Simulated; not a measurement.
# SiS₂: absorption of a single sheet

A sheet of SiS₂, a = 3.301 Å in the plane. Its cell was built from a single layer of SnS₂, with all Sn replaced by Si. The run used PBE, from independent transitions between the bands, on a mesh of 18 × 18 × 1 k-points, with Gaussian lines of 0.08 eV full width, widened afterwards by a Gaussian of 0.20 eV. The curve is for a free sheet in a vacuum, with light falling on it at a right angle.

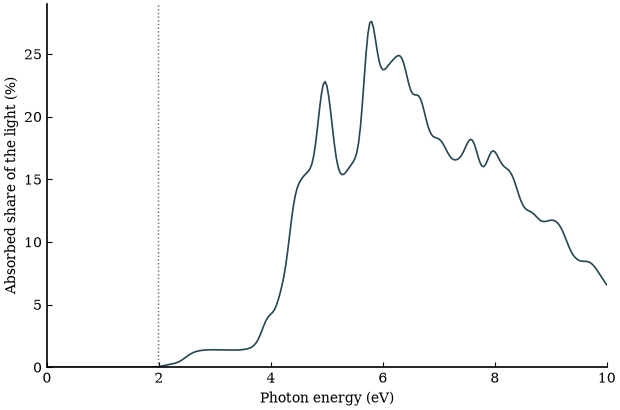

The dotted line marks the smallest vertical gap on the mesh, 1.99 eV. In the range drawn absorption is strongest at 5.8 eV, where the sheet takes up 27.6 % of the light. The first maximum lies at 5.0 eV with 22.8 %. At 3 eV it absorbs 1.4 %.

The attraction between electron and hole, which binds excitons especially strongly in sheets, is left out. Local fields are left out too. The smallest gap of all, 1.50 eV on the mesh, is indirect; the weak absorption that sets in there needs phonons and is missing here. PBE as a rule gives too small a gap, which the missing attraction, strong in sheets, offsets in part. Whether the sheet is stable in this form isn't tested.

Unless a measurement is named, the values are calculated.

The run (SCF and optical response, PBE, SiS2, 3 atoms, k-mesh 9×9×1, cutoff 420 eV, dense mesh 18×18×1) took 5.8 s on 4 threads of Intel Xeon Platinum 8559C (Emerald Rapids), shared host.
